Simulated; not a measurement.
# The substitutional impurity Cr_C in C (Fd-3m) at charge 0, part 2 of 2

How does the lattice of C (Fd-3m) respond to Cr_C at charge 0, and which states lie at the filling edge? The model is a cell of 128 host atoms with 1 C taken out and 1 Cr put in.

Plane-wave PAW DFT, PBEsol; relaxation and single points of a defect supercell.

So far: The structure; Relaxation, PBEsol.

### 3. Single point on the relaxed structure

Level of this step: plane-wave PAW DFT, PBEsol; single point of a neutral defect supercell on the structure relaxed with PBEsol; PAW set soft_1.

Defect states can disperse in a cell of this size, so the energy is taken again at a 2×2×2 shifted mesh, on the relaxed structure. This run also reports how far each state near the gap is spread.

The sampling is now a 2×2×2 shifted mesh.

q0.point/input.yaml

```yaml
crystal:
  checkpoint: "../q0.relax.run"
  host: checkpoint
basis:
  ecutwfc: 420
  xc_grid: 2
hamiltonian:
  xc: pbesol
  pseudopotentials: { kind: paw, paw: { folder: soft_1 }, xc_functional: pbe }
kpoints:
  mp_grid: { grid: [2, 2, 2], shift: [0.5, 0.5, 0.5] }
scf:
  occupations: { method: fermi_dirac, width: 0.01 }
  max_iter: 80
output:
  forces: true
  eigenvalues: true
  charged_corrections:
    epsilon: 5.87
    static_epsilon: 5.87
    defect_position: [0.5, 0.5, 0.5]
  eigenstates: { localisation: true }
  populations: true
  band_densities: [{ bands: [v1, v1] }, { bands: [c1, c1] }]
  write_density: true
  write_potential: true
  volumetric_format: npy
checkpoint:
  read: "../q0.relax.run"
  write: "../q0.point.run"
  compress: false
  write_wavefunctions: false
  write_every: 100000
```

Command:

```sh
$ dft run input.yaml --threads 4 --pin off --max-ram 7536MiB --backend cpu --events-out ev --progress --plain --runs-dir out
```

Numbers of over 12 decimals in the logs are rounded to 6 here.

Log:

```text
[...]
crystal.checkpoint: the structure is that of <dir>, a `relax` run, at its step 7: its result, under pbesol at a charge of 0 e; 128 atoms read, 0 with a starting moment; crystal.structure_sha256 for this input is
[...]
Crystal: 128 atoms, lattice volume = 718.100 Å³
Basis set: ecut = 420 eV, 14163 PW (Γ), exchange–correlation on 144×144×144 points (8 copies of the dense FFT grid, shifted against one another)
Bands: 389, of which v1, the nominal top of the filled ones, is band 261 counted from 1 (260 counted from 0)
Symmetry: 1 space group operations
[...]
k-points: 4 of 8 (time reversal used)
[...]
Stability of the state it starts from, as read at its close in the unpolarized treatment: not read negative (Ritz values of 1 − χ₀K, real part plus size of imaginary part, from -3929 to 1.1, by its mixing steps under no symmetry)
[...]
iter 1 solved again at ethr=5.69e-6 eV; its pass at ethr=3.10e-3 eV (dr2=2.97e-2 eV) is discarded
[...]
SCF iter   8: F=-34667.215062 eV  HF=-34667.215062 eV  |F-HF|=2.33e-10  |Δ(HF+E_count)|=   3.22e-8  Δρ=1.74e-6  dr2=1.33e-8  ethr=1.92e-11  ⟨swp⟩=18.0  Hψ=11193  notcnv=0
SCF 1 converged in 8 iterations: F = -34667.215062 eV  dr2 = 1.33e-8
[...]
SCF converged after 8 iterations
Free energy (F): -34667.215062 eV
[...]
Internal energy: -34667.204839 eV  (E = F + TS)
E sigma→0 (E₀):  -34667.209950 eV
Entropy (-TS):   -0.010223 eV (-0.080 meV/atom)
Fermi energy:    15.222270 eV
[...]
--- Forces (eV/Å), atoms counted from 1 ---
  atom   1  C      0.03333065     0.03223575     0.03367528
  atom   2  C     -0.03190427    -0.03302585    -0.03245709
  [... 51 atoms left out ...]
  atom  54  C     -0.32636967     0.03567277    -0.03346834
  [... 6 atoms left out ...]
  atom  61  C      0.13432147    -0.05198961    -0.03880724
  [... 16 atoms left out ...]
  atom  78  C     -0.03140080    -0.32306902     0.03487680
  [... 4 atoms left out ...]
  atom  83  C      0.04575857     0.00166072     0.09977135
  atom  84  C      0.03486210    -0.03657968    -0.32735440
  atom  85  Cr     0.28622291     0.29000672     0.28936667
  atom  86  C     -0.10442071    -0.10656060    -0.10658616
  [... 4 atoms left out ...]
  atom  91  C     -0.07487604    -0.05593671     0.14196300
  [... 1 atom left out ...]
  atom  93  C      0.02750109    -0.01785232     0.07466950
  [... 23 atoms left out ...]
  atom 117  C     -0.01752826     0.07418775     0.02644354
  [... 11 atoms left out ...]
  max |Σ_I F_I| component: 1.21e-5 eV/Å
--- Band table (eV) ---
[...]
[... further k-points left out ...]
--- Löwdin populations: 128 sites ---
  site symbol       q [e]
     0      C      3.9872
     1      C      3.9873
  [... 51 atoms left out ...]
    53      C      4.1439
  [... 6 atoms left out ...]
    60      C      3.9917
  [... 16 atoms left out ...]
    77      C      4.1440
  [... 4 atoms left out ...]
    82      C      3.9934
    83      C      4.1440
    84     Cr     13.3340
    85      C      4.1529
  [... 4 atoms left out ...]
    90      C      3.9920
  [... 1 atom left out ...]
    92      C      3.9909
  [... 23 atoms left out ...]
   116      C      3.9909
  [... 11 atoms left out ...]
  spilling = 0.003227 (of n_electrons = 522.000000)
--- Band densities, each state counted as filled ---
  window                                       electrons  max residual (eV)  cut levels
  bands: [v1, v1]                               2.000000             5.0e-9           1
  bands: [c1, c1]                               2.000000             3.1e-6           1
```

The job ended after 2.1 min (4 threads of Arm Neoverse V1, shared host; peak memory 4.9 GiB; 8.4 min of CPU time).

Under PBEsol at a 2×2×2 shifted mesh the largest force component on this structure is 0.33 eV/Å, so it isn't at rest in these settings.

From eigenstates.tsv, first k-point; energies on the run's zero. The participation number counts the atoms that a state is spread over, of 128; bands count from 0.

```csv
spin,band,energy (eV),occupation,participation,largest share on,share
both,256,12.783,2.00,19.2,Cr85,0.19
both,257,13.098,2.00,37.5,Cr85,0.11
both,258,13.470,2.00,97.2,Cr85,0.06
both,259,13.470,2.00,97.2,Cr85,0.06
both,260,15.177,1.98,1.9,Cr85,0.72
both,261,15.178,1.98,1.9,Cr85,0.72
both,262,17.573,0.00,7.6,Cr85,0.33
both,263,17.674,0.00,8.9,Cr85,0.30
both,264,17.675,0.00,8.9,Cr85,0.30
both,265,18.286,0.00,122.8,C103,0.01
both,266,18.286,0.00,122.8,C31,0.01
```

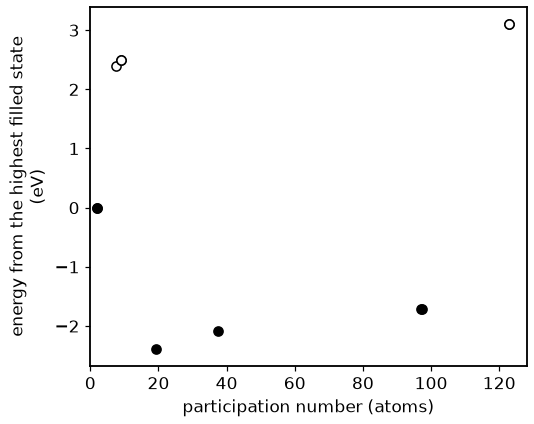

States next to the filling edge at the first k-point: energy against spread. Filled marks are occupied, open marks empty.

Löwdin populations of the atoms near the centre, and their excess over far atoms of the same element, which can also hold differences between inequivalent host sites (the log counts sites from 0):

```csv
atom,distance from the centre (Å),electrons,excess
Cr85,0.03,13.334,-
C86,1.75,4.153,0.166
C84,1.77,4.144,0.157
C54,1.77,4.144,0.157
C78,1.78,4.144,0.157
C91,2.55,3.992,0.005
C93,2.55,3.991,0.004
C61,2.55,3.992,0.004
```

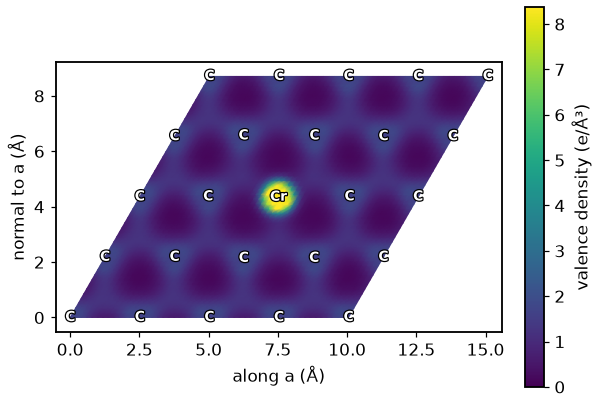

Valence density in the ac plane at fractional y = 0.500, through the centre, with atoms of C and Cr within 0.45 Å of it. It is the smooth field of the valence electrons, not physical close to the nuclei.

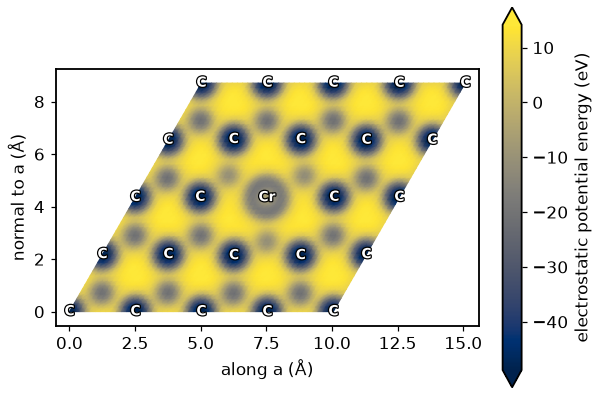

Electrostatic potential energy in the ac plane at fractional y = 0.500, through the centre, with atoms of C and Cr within 0.45 Å of it. With pseudopotentials it is smooth inside the atoms' cores, unlike the true potential.

### 4. Outcome

| Quantity | Value |
| --- | --- |
| charge | 0 |
| total moment | none, the run has no spin polarisation |
| energy over the lowest state of this charge, uncorrected | 0.90 eV |
| energy gained in the first finished relaxation of this state as set up | 13.50 eV, from the randomly displaced start |
| largest displacement from the ideal sites | 0.24 Å |
| neighbours of Cr85 | C 1.77, C 1.77, C 1.77, C 1.78, C 2.53, C 2.53, C 2.53, C 2.55, C 2.55, C 2.55, C 2.55, C 2.55, C 2.55, C 2.57 Å |
| move of Cr85 off its site | 0.03 Å |
| states at the filling edge | filled in part |

At charge 0 the cell relaxes by 13.50 eV from its start (a figure that depends in part on that start) in its first finished relaxation; after the last one (PBEsol) atoms stand up to 0.24 Å from the ideal sites. place-levels (PBEsol) holds charge 0 at 2 μB (lowest) and 0 μB (0.90 eV over the lowest), and puts (+1/0) at 0.00 eV (with band filling) and (0/−1) at 3.26 eV above the valence top, with a gap of 4.02 eV. Another run of this charge, with another spin or start, lies 0.90 eV lower under PBEsol at a 2×2×2 shifted mesh, so this is not the ground state. The energy fell by 13.505 eV from the randomly displaced start; against the sites as typed, C54 ends farthest off, by 0.24 Å, once the mean shift is taken out. Under PBEsol at a 2×2×2 shifted mesh, some levels at the filling edge are filled in part, under a smearing of 0.01 eV. Keep in mind: PBEsol makes the gap too small and tends to spread out bound carriers; force components of up to 0.33 eV/Å remain in a run at the final settings.

[Logs are printed without paths, hosts, clocks, repeated set-up lines and the standing remarks that a program may print on its own settings, such as how far it seeks lower states.]

[Hosts, paths, dates, database ids (printed as entryN), source tags and the programs' standing remarks are cut or masked in the printed files.]

[A defect's name tells the site on which it was built; relaxed atoms can leave that site.]

[For some hosts the program warned that the k-mesh of the response run may be too coarse for force constants and the static dielectric constant; such warnings are not shown here.]
